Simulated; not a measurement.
Run report: Li12SiF16, single-point calculation (part 1 of 2)

The run: single-point calculation of Li12SiF16 (slab, 29 atoms in the cell). Method and program: DFT PBE+D3(BJ), scalar-relativistic, plane waves, PAW, no spin polarisation.

The structure derives from an entry of the Crystallography Open Database. It belongs to a series of runs on one base structure; here: the whole at its places in the relaxed adsorbed structure. Figures and captions count atoms from 1; the log counts them from 0 in places.

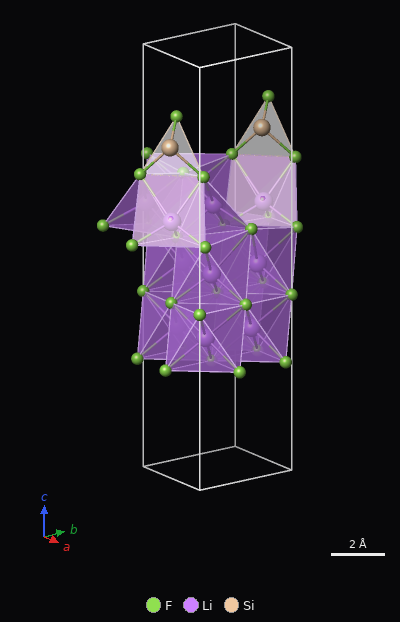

The input geometry (polyhedral view of the cell of the calculation, with the vacuum cut short, seen slightly off an axis; polyhedra are completed across the faces of the cell).

The input:
```yaml
crystal:
  lattice:
    - [5.6574267962, 0.0, 0.0]
    - [-2.8287133981, 4.8994753256, 0.0]
    - [0.0, 0.0, 25.586987045]
  atoms:
    - { symbol: F, position: [0.1666666667, 0.3333333333, 0.3126589303] }
    - { symbol: F, position: [0.1666666667, 0.8333333333, 0.3126589303] }
    - { symbol: F, position: [0.6666666667, 0.3333333333, 0.3126589303] }
    - { symbol: F, position: [0.6666666667, 0.8333333333, 0.3126589303] }
    - { symbol: Li, position: [0.3333333333, 0.1666666667, 0.3577919273] }
    - { symbol: Li, position: [0.3333333333, 0.6666666667, 0.3577919273] }
    - { symbol: Li, position: [0.8333333333, 0.1666666667, 0.3577919273] }
    - { symbol: Li, position: [0.8333333333, 0.6666666667, 0.3577919273] }
    - { symbol: F, position: [0.5, 0.5, 0.4029249243] }
    - { symbol: F, position: [0.5, 0.0, 0.4029249243] }
    - { symbol: F, position: [0.0, 0.5, 0.4029249243] }
    - { symbol: F, position: [0.0, 0.0, 0.4029249243] }
    - { symbol: Li, position: [0.6675392581, 0.3326039369, 0.4423599117] }
    - { symbol: Li, position: [0.6665608915, 0.8336885193, 0.4432429187] }
    - { symbol: Li, position: [0.1650939681, 0.333715504, 0.4433036227] }
    - { symbol: Li, position: [0.1677928684, 0.8326515432, 0.4423855991] }
    - { symbol: F, position: [0.8286682449, 0.6670175479, 0.5052248439] }
    - { symbol: F, position: [0.8297303929, 0.1626512376, 0.4931084247] }
    - { symbol: F, position: [0.3367394214, 0.6719158465, 0.4934978445] }
    - { symbol: F, position: [0.3332431251, 0.1644305076, 0.4903429786] }
    - { symbol: Li, position: [0.0085133733, 0.4885438571, 0.5431219911] }
    - { symbol: Li, position: [0.0220544318, 0.0236808158, 0.5362520033] }
    - { symbol: Li, position: [0.4734822768, 0.4769321685, 0.5354627115] }
    - { symbol: Li, position: [0.4966455413, 0.0062903779, 0.5245312837] }
    - { symbol: Si, position: [0.4620794158, 0.0071644679, 0.6340030703] }
    - { symbol: F, position: [0.6397811316, 0.2625049979, 0.5886071933] }
    - { symbol: F, position: [0.1986782126, -0.1564262713, 0.5898319189] }
    - { symbol: F, position: [0.345398118, 0.1494847249, 0.672523792] }
    - { symbol: F, position: [0.1744838587, -0.6721388873, 0.5763461058] }
basis:
  ecutwfc: 420
kpoints:
  mp_grid: { grid: [3, 3, 1] }
hamiltonian:
  xc: pbe
  dispersion: d3bj
scf:
  occupations: { method: gaussian, width: 0.05 }
output:
  forces: true
  eigenvalues: true
  write_density: true
  volumetric_format: npy
efield:
  axis: 3
  dipole_correction: true
  ramp_width: 0.04
```

Run on 2 threads of Arm Neoverse N1, 24 GiB of memory available, shared host.

Run as:
```bash
dft run input.yaml --threads 2 --pin off --max-ram 5120MiB --backend cpu --events-out ev --progress --plain --runs-dir out
```

The program's output:
```
Engine: dft, aarch64-unknown-linux-gnu
Pseudopotentials: kind: paw
Pseudopotential: F, paw, valence charge 7, recommended cutoff 420 eV (normal), F.paw
Pseudopotential: Li, paw, valence charge 3, recommended cutoff 420 eV (normal), Li.paw
Pseudopotential: Si, paw, valence charge 4, recommended cutoff 420 eV (normal), Si.paw
Functional definition: PBE
  parameter kappa = 0.804
  parameter beta = 0.06672455060314922
  exchange = pbe_x(kappa = kappa, mu = beta*pi^2/3)
  correlation = pbe_c(beta = beta)
Crystal: 29 atoms, lattice volume = 709.231 Å³
Basis set: ecut = 420 eV, 13897 PW (Γ), exchange–correlation on 80×80×360 points (8 copies of the dense FFT grid, shifted against one another)
Bands: 105, of which v1, the nominal top of the filled ones, is band 76 counted from 1 (75 counted from 0)
Symmetry: 1 space group operations
Space group: P1 (ITA 1), of the structure as read, at distance tolerance 8.9e-5 Å
k-points: 5 of 9 (time reversal used)
Non-local potential: F, projectors of the file, l = 0: 2, l = 1: 2, l = 2: 1
Non-local potential: Li, projectors of the file, l = 0: 3, l = 1: 2, l = 2: 1
Non-local potential: Si, projectors of the file, l = 0: 2, l = 1: 2, l = 2: 2
PAW form: soft (Blöchl's): semilocal exchange-correlation on the pseudo side does not see the compensation charge
PAW one-centre angular grid: F, 110 points (default); XC on 64 Gauss nodes
PAW one-centre angular grid: Li, 110 points (default); XC on 64 Gauss nodes
PAW one-centre angular grid: Si, 110 points (default); XC on 64 Gauss nodes
Initial density: superposition of atomic densities (neutral atoms: chi_scale 0, normalization atom), corrected by the library's trained network
Initial wavefunctions: pseudopotential atomic-orbital guess
Functional: x = pbe(κ = 0.804, μ = 0.2195149727645171), c = pbe(β = 0.06672455060314922)
SCF iter   1: F=—  HF=-16059.762591 eV  |F-HF|=—  |Δ(HF+E_count)|=         —  Δρ=8.57e-3  dr2=3.02e0  ethr=1.77e-3  p=0.931 e·Å  D=2.38e-1 V/Å  ΔV_dip=-6.08 eV  dr2_dipole=1.56e0  V_vac-E_F(+/−)=5.82/11.89 eV  ⟨swp⟩=8.0  Hψ=2723  notcnv=0  defer=91
efield: sawtooth ramp at fractional position 0.9726 (placed from the atoms, in the widest stretch of the axis that holds none; the zero of the levels goes with the place), width 0.0400; the density the first Hamiltonian is built on has a dipole p = 0.931 e·Å; the dipole correction subtracts the counter field D = 2.38e-1 V/Å, which shifts the + side's vacuum level by -6.08 eV against the − side's; the planar-averaged density in the ramp window peaks in size at 1.7e-5 e/Å³
preconditioner: auto → LDOS  [insulator: Δε(μ)=0.208 eV  Ē_g=16.983 eV  σ=0.050 eV  W_gap=0.84  n_scr=94 (ndim 8)  ℏωp=15.7 eV  f_vac=0.601  D(μ)=9.75/eV (n_scr^D=54)  ε∞_Penn≈1.8  β→1.0]
SCF iter   2: F=—  HF=-16079.804942 eV  |F-HF|=—  |Δ(HF+E_count)|=    2.00e1  Δρ=3.77e-2  dr2=7.86e1  ethr=1.77e-3  p=-1.062 e·Å  D=-2.71e-1 V/Å  ΔV_dip=6.93 eV  dr2_dipole=3.72e1  V_vac-E_F(+/−)=9.35/2.43 eV  ⟨swp⟩=6.6  Hψ=1321  notcnv=0  defer=108  recentre
preconditioner: auto → Resta (q_TF=auto, 2.111 Å⁻¹)  ε∞=1.8  [insulator: Δε(μ)=2.294 eV  Ē_g=15.515 eV  σ=0.050 eV  W_gap=1.00  n_scr=94 (ndim 8)  ℏωp=14.2 eV  f_vac=0.599  D(μ)=0.00/eV (n_scr^D=0)  ε∞_Penn≈1.8  vacuum switching on, ρ_ref=1.7e-2 e/Å³  β→0.5]
SCF iter   3: F=—  HF=-16060.989888 eV  |F-HF|=—  |Δ(HF+E_count)|=    1.88e1  Δρ=3.27e-2  dr2=5.20e1  ethr=1.77e-3  p=0.603 e·Å  D=1.54e-1 V/Å  ΔV_dip=-3.93 eV  dr2_dipole=2.38e1  V_vac-E_F(+/−)=7.12/11.05 eV  ⟨swp⟩=3.4  Hψ=904  notcnv=0  defer=118
SCF iter   4: F=—  HF=-16059.761695 eV  |F-HF|=—  |Δ(HF+E_count)|=    1.23e0  Δρ=8.59e-3  dr2=3.08e0  ethr=1.77e-3  p=0.903 e·Å  D=2.30e-1 V/Å  ΔV_dip=-5.89 eV  dr2_dipole=1.53e0  V_vac-E_F(+/−)=5.82/11.71 eV  ⟨swp⟩=2.4  Hψ=618  notcnv=0  defer=118
SCF iter   5: F=—  HF=-16059.825212 eV  |F-HF|=—  |Δ(HF+E_count)|=   6.35e-2  Δρ=2.84e-2  dr2=8.61e0  ethr=1.77e-3  p=0.829 e·Å  D=2.11e-1 V/Å  ΔV_dip=-5.41 eV  dr2_dipole=1.41e0  V_vac-E_F(+/−)=6.08/11.49 eV  ⟨swp⟩=2.4  Hψ=621  notcnv=0  defer=115
SCF iter   6: F=—  HF=-16059.592644 eV  |F-HF|=—  |Δ(HF+E_count)|=   2.33e-1  Δρ=7.39e-3  dr2=2.79e0  ethr=1.77e-3  p=0.786 e·Å  D=2.01e-1 V/Å  ΔV_dip=-5.13 eV  dr2_dipole=1.35e0  V_vac-E_F(+/−)=6.32/11.45 eV  ⟨swp⟩=1.8  Hψ=434  notcnv=0  defer=115
SCF iter   7: F=—  HF=-16059.487257 eV  |F-HF|=—  |Δ(HF+E_count)|=   1.05e-1  Δρ=5.39e-3  dr2=6.87e-1  ethr=1.77e-3  p=0.726 e·Å  D=1.85e-1 V/Å  ΔV_dip=-4.74 eV  dr2_dipole=2.74e-1  V_vac-E_F(+/−)=6.61/11.35 eV  ⟨swp⟩=1.0  Hψ=605  notcnv=0  defer=115
SCF iter   8: F=—  HF=-16059.627337 eV  |F-HF|=—  |Δ(HF+E_count)|=   1.40e-1  Δρ=2.56e-2  dr2=3.13e1  ethr=4.52e-4  p=0.656 e·Å  D=1.67e-1 V/Å  ΔV_dip=-4.28 eV  dr2_dipole=1.46e1  V_vac-E_F(+/−)=6.78/11.06 eV  ⟨swp⟩=2.0  Hψ=617  notcnv=0  defer=115  recentre
SCF iter   9: F=—  HF=-16059.466480 eV  |F-HF|=—  |Δ(HF+E_count)|=   1.61e-1  Δρ=5.48e-3  dr2=1.37e0  ethr=4.52e-4  p=0.684 e·Å  D=1.75e-1 V/Å  ΔV_dip=-4.47 eV  dr2_dipole=6.29e-1  V_vac-E_F(+/−)=6.69/11.15 eV  ⟨swp⟩=1.6  Hψ=611  notcnv=0  defer=112
SCF iter  10: F=—  HF=-16059.459371 eV  |F-HF|=—  |Δ(HF+E_count)|=   7.11e-3  Δρ=1.20e-3  dr2=1.12e-2  ethr=4.52e-4  p=0.686 e·Å  D=1.75e-1 V/Å  ΔV_dip=-4.48 eV  dr2_dipole=1.00e-3  V_vac-E_F(+/−)=6.66/11.14 eV  ⟨swp⟩=2.0  Hψ=453  notcnv=0  defer=112
SCF iter  11: F=—  HF=-16059.462291 eV  |F-HF|=—  |Δ(HF+E_count)|=   2.92e-3  Δρ=3.93e-3  dr2=1.13e-1  ethr=7.40e-6  p=0.684 e·Å  D=1.75e-1 V/Å  ΔV_dip=-4.46 eV  dr2_dipole=3.76e-3  V_vac-E_F(+/−)=6.66/11.13 eV  ⟨swp⟩=2.0  Hψ=601  notcnv=0  defer=112
SCF iter  12: F=—  HF=-16059.459351 eV  |F-HF|=—  |Δ(HF+E_count)|=   2.94e-3  Δρ=1.49e-3  dr2=5.82e-2  ethr=7.40e-6  p=0.681 e·Å  D=1.74e-1 V/Å  ΔV_dip=-4.44 eV  dr2_dipole=2.34e-2  V_vac-E_F(+/−)=6.67/11.11 eV  ⟨swp⟩=1.2  Hψ=417  notcnv=0  defer=112
SCF iter  13: F=—  HF=-16059.458937 eV  |F-HF|=—  |Δ(HF+E_count)|=   4.14e-4  Δρ=7.43e-4  dr2=1.87e-2  ethr=7.40e-6  p=0.684 e·Å  D=1.75e-1 V/Å  ΔV_dip=-4.47 eV  dr2_dipole=8.17e-3  V_vac-E_F(+/−)=6.66/11.12 eV  ⟨swp⟩=1.0  Hψ=413  notcnv=0  defer=112
SCF iter  14: F=—  HF=-16059.458914 eV  |F-HF|=—  |Δ(HF+E_count)|=   2.25e-5  Δρ=7.09e-4  dr2=3.64e-3  ethr=7.40e-6  p=0.683 e·Å  D=1.74e-1 V/Å  ΔV_dip=-4.46 eV  dr2_dipole=1.38e-5  V_vac-E_F(+/−)=6.66/11.12 eV  ⟨swp⟩=1.0  Hψ=413  notcnv=0  defer=112
SCF iter  15: F=—  HF=-16059.458838 eV  |F-HF|=—  |Δ(HF+E_count)|=   7.59e-5  Δρ=3.67e-4  dr2=1.75e-3  ethr=2.40e-6  p=0.683 e·Å  D=1.74e-1 V/Å  ΔV_dip=-4.46 eV  dr2_dipole=4.37e-4  V_vac-E_F(+/−)=6.66/11.12 eV  ⟨swp⟩=1.0  Hψ=413  notcnv=0  defer=112
SCF iter  16: F=—  HF=-16059.458814 eV  |F-HF|=—  |Δ(HF+E_count)|=   2.42e-5  Δρ=1.14e-4  dr2=3.44e-4  ethr=1.15e-6  p=0.682 e·Å  D=1.74e-1 V/Å  ΔV_dip=-4.46 eV  dr2_dipole=1.37e-4  V_vac-E_F(+/−)=6.66/11.12 eV  ⟨swp⟩=1.0  Hψ=413  notcnv=0  defer=112
SCF iter  17: F=—  HF=-16059.458814 eV  |F-HF|=—  |Δ(HF+E_count)|=   2.32e-7  Δρ=1.59e-4  dr2=3.23e-4  ethr=2.26e-7  p=0.683 e·Å  D=1.74e-1 V/Å  ΔV_dip=-4.46 eV  dr2_dipole=8.04e-5  V_vac-E_F(+/−)=6.66/11.12 eV  ⟨swp⟩=1.4  Hψ=454  notcnv=0  defer=112
SCF iter  18: F=—  HF=-16059.458812 eV  |F-HF|=—  |Δ(HF+E_count)|=   2.46e-6  Δρ=2.15e-5  dr2=1.92e-5  ethr=2.13e-7  p=0.683 e·Å  D=1.74e-1 V/Å  ΔV_dip=-4.46 eV  dr2_dipole=8.74e-6  V_vac-E_F(+/−)=6.66/11.12 eV  ⟨swp⟩=1.2  Hψ=416  notcnv=0  defer=112
SCF iter  19: F=—  HF=-16059.458848 eV  |F-HF|=—  |Δ(HF+E_count)|=   3.60e-5  Δρ=4.66e-6  dr2=1.16e-7  ethr=1.26e-8  p=0.683 e·Å  D=1.74e-1 V/Å  ΔV_dip=-4.46 eV  dr2_dipole=2.00e-9  V_vac-E_F(+/−)=6.66/11.12 eV  ⟨swp⟩=1.4  Hψ=578  notcnv=0  defer=112
SCF iter  20: F=—  HF=-16059.458848 eV  |F-HF|=—  |Δ(HF+E_count)|=   3.27e-7  Δρ=2.15e-5  dr2=9.41e-6  ethr=6.58e-11  p=0.683 e·Å  D=1.74e-1 V/Å  ΔV_dip=-4.46 eV  dr2_dipole=3.40e-6  V_vac-E_F(+/−)=6.66/11.12 eV  ⟨swp⟩=23.6  Hψ=3937  notcnv=0
SCF iter  21: F=—  HF=-16059.458848 eV  |F-HF|=—  |Δ(HF+E_count)|=   6.04e-8  Δρ=1.63e-5  dr2=2.09e-6  ethr=7.60e-11  p=0.683 e·Å  D=1.74e-1 V/Å  ΔV_dip=-4.46 eV  dr2_dipole=1.44e-7  V_vac-E_F(+/−)=6.66/11.12 eV  ⟨swp⟩=2.4  Hψ=676  notcnv=0
SCF iter  22: F=—  HF=-16059.458848 eV  |F-HF|=—  |Δ(HF+E_count)|=   5.23e-8  Δρ=4.43e-6  dr2=5.87e-7  ethr=7.60e-11  p=0.683 e·Å  D=1.74e-1 V/Å  ΔV_dip=-4.46 eV  dr2_dipole=2.50e-7  V_vac-E_F(+/−)=6.66/11.12 eV  ⟨swp⟩=2.0  Hψ=457  notcnv=0
SCF iter  23: F=-16059.458848 eV  HF=-16059.458848 eV  |F-HF|=6.85e-8  |Δ(HF+E_count)|=   4.37e-9  Δρ=1.13e-6  dr2=4.87e-8  ethr=6.58e-11  p=0.683 e·Å  D=1.74e-1 V/Å  ΔV_dip=-4.46 eV  dr2_dipole=2.18e-8  V_vac-E_F(+/−)=6.66/11.12 eV  ⟨swp⟩=3.0  Hψ=1313  notcnv=0
SCF 1 converged in 23 iterations: F = -16059.458848 eV  dr2 = 4.87e-8
  greatest PAW one-centre occupation: 1.000 electrons in one spin orbital (limit 2), on the Li atom at site 23 (counted from 0), in its partial waves of l = 0
```

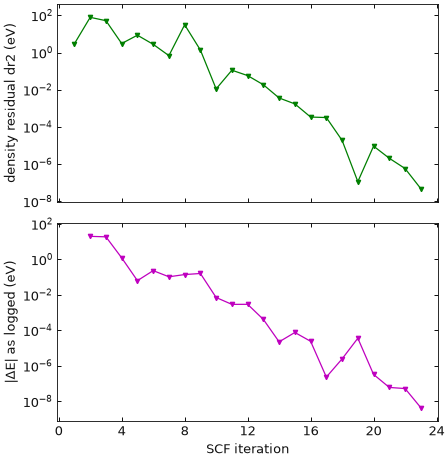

Convergence of the self-consistent field: density residual dr2 and size of the energy change against the SCF iteration. The residual falls unevenly and jumps up by a factor of two or more 5 times on the way down.

```
SCF converged after 23 iterations
Free energy (F): -16059.458848 eV
Harris-Foulkes:  -16059.458848 eV  (|F-HF|=6.85e-8)
Internal energy: -16059.439356 eV  (E = F + TS)
E sigma→0 (E₀):  -16059.449102 eV
Entropy (-TS):   -0.019491 eV (-0.672 meV/atom)
Fermi energy:    -4.463032 eV
Dipole field:    D = 0.174299 V/Å  (p = 0.683158 e·Å, saw-weighted, corrected)
Work function:   Φ+ = 6.6596 eV   Φ− = 11.1193 eV
Levels:          The Fermi level and band energies are counted from a zero that moves with the ramp; work functions are not
--- Per-component energies (eV) ---
  E_band       = -2728.598106
  E_kinetic    = 3623.160189
  E_local      = -140446.338343  (includes V_loc(G=0)·N_el)
  E_nonlocal   = 804.311719
  E_hartree    = 68168.579655
  E_xc         = -1469.382875
  E_vxc        = -1859.870666  (∫ρ·V_xc dr)
  E_paw        = -3973.103600  (= ΣΔE_a)
  E_vpaw       = -1211.266849  (= ΣTr[D̂ρ^β])
  E_aug_tail   = 0.033493  (compensation charges beyond the density's cutoff)
  E_efield     = 0.059537  (sawtooth field / dipole correction)
  E_vefield    = 24.245018  (∫n·V_field dr)
  E_ewald      = 57236.889829
  E_disp       = -3.648960  (pairwise vdW)
  E_smearing   = -0.019491  (= −TS)
  E_closure    = -0.000000  (closes the sum)
  Σ components = -16059.458848   (vs F -16059.458848, Δ=0.00e0)
```

Time and hardware: the PBE+D3(BJ) single point behind this (29 atoms in its input) took 69 s on 2 threads of Arm Neoverse N1. The machine was shared, so the time is rough. The program was a development build.
